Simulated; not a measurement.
# Valence band of 1H-MoSe₂ monolayer at several photon energies

1H-MoSe₂ monolayer, with a = 3.208 Å in the plane. An LDA calculation by the program (a plane-wave cutoff of 420 eV and 12 × 12 × 1 k-points). Each shell's density of states is weighted with its atomic cross section and broadened (Gaussian of 0.6 eV, Lorentzian of 0.1 eV). Atoms further below the surface count less.

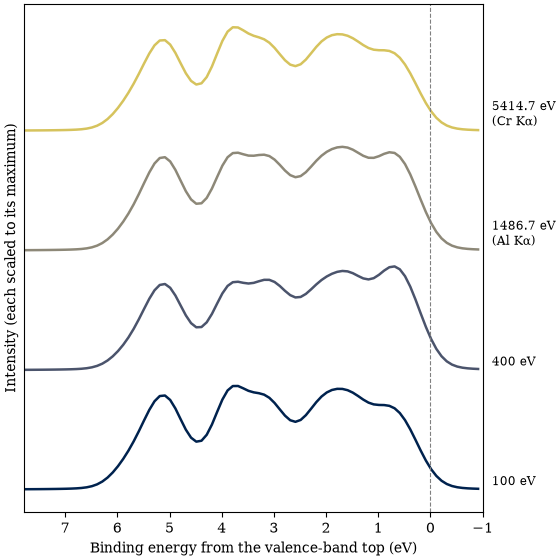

Shares of the plotted intensity:

| photon energy | Se 4p (%) | Mo 4d (%) | Se 4s (%) |
| --- | --- | --- | --- |
| 100 eV | 73 | 19 | 8 |
| 400 eV | 41 | 56 | 2 |
| 1486.7 eV (Al Kα) | 56 | 39 | 4 |
| 5414.7 eV (Cr Kα) | 69 | 19 | 10 |

Another strong line lies outside the plot: Se 4s at 12.6 eV.

Measured spectra hold satellites and a background too, and their peaks are shifted by self-energy effects.

Cost of the run (SCF, states at listed k-points, fields at the nuclei and DOS, LDA, MoSe2, 3 atoms, k-mesh 12×12×1, cutoff 420 eV): 6.9 s of wall time on 4 threads of Arm Neoverse V2, shared host.
